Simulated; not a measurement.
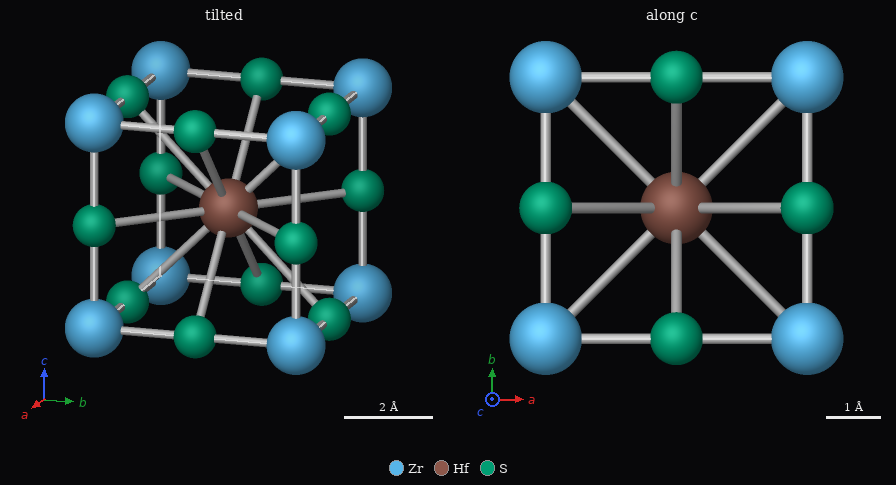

A ball-and-stick rendering, viewed slightly off an axis and along the c axis. The lines enclose the conventional unit cell; boundary atoms appear with their images. Cell: a = 4.87 Å, b = 4.87 Å, c = 4.87 Å, α = 90.00°, β = 90.00°, γ = 90.00°.

The cell started as a structure type filled with these elements by a generator (whether the compound takes this form wasn't checked). Earlier steps of the study may have refined or changed the cell and positions. An electronic-structure calculation with the program was run on it.

**What structure is drawn here?**

The structure is one of HfZrS3. The lattice is primitive cubic and the space group Pm-3m (No. 221). Type of structure: cubic perovskite. There are 5 atoms in the cell: 1 Hf, 1 Zr, 3 S. About every Zr there are six S in an octahedral arrangement at about 2.4 Å. Hf is coordinated by twelve S in a cuboctahedral arrangement at about 3.4 Å. The neighbours of S are four Hf and two Zr in a distorted octahedral arrangement (about 3.4 Å to Hf, 2.4 Å to Zr). The bonds build a three-dimensional framework.

Computed with DFT PBE, scalar-relativistic, plane waves, PAW. Settings: 420 eV cutoff, k-point mesh 8×8×8, Gaussian smearing of 0.1 eV, no spin polarisation.

**Is it conducting or gapped at this level?**

A metal: bands cross the Fermi level.

**How charged are the atoms, by the Bader scheme?**

Hf +1.54 e; Zr +2.01 e; S -1.18 e.

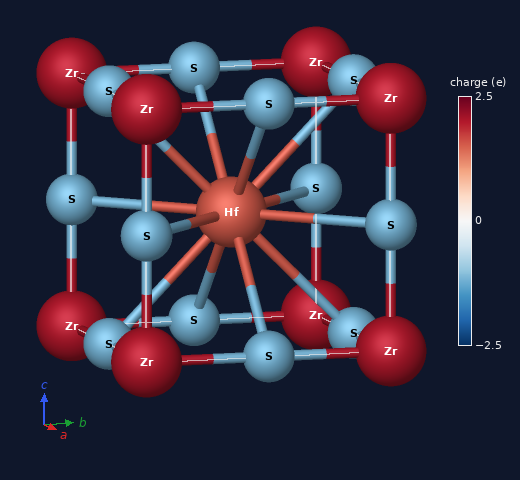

The atoms coloured by those charges. The run's cell of 5 atoms is drawn.

**Is the structure relaxed at this level of theory?**

Yes. All forces vanish to within 0.01 eV/Å. The pressure is 0.0 GPa, close to zero.

Timing: the PBE single point behind this (5 atoms in its input) needed 68 s of wall time on one thread of Arm Neoverse V1, with a peak memory of 0.51 GiB. Launch command: `dft run input.yaml --threads 1 --pin off --max-ram 2560MiB --backend cpu --events-out ev --progress --plain --runs-dir out`. The host was shared with other jobs. The program was a development build.
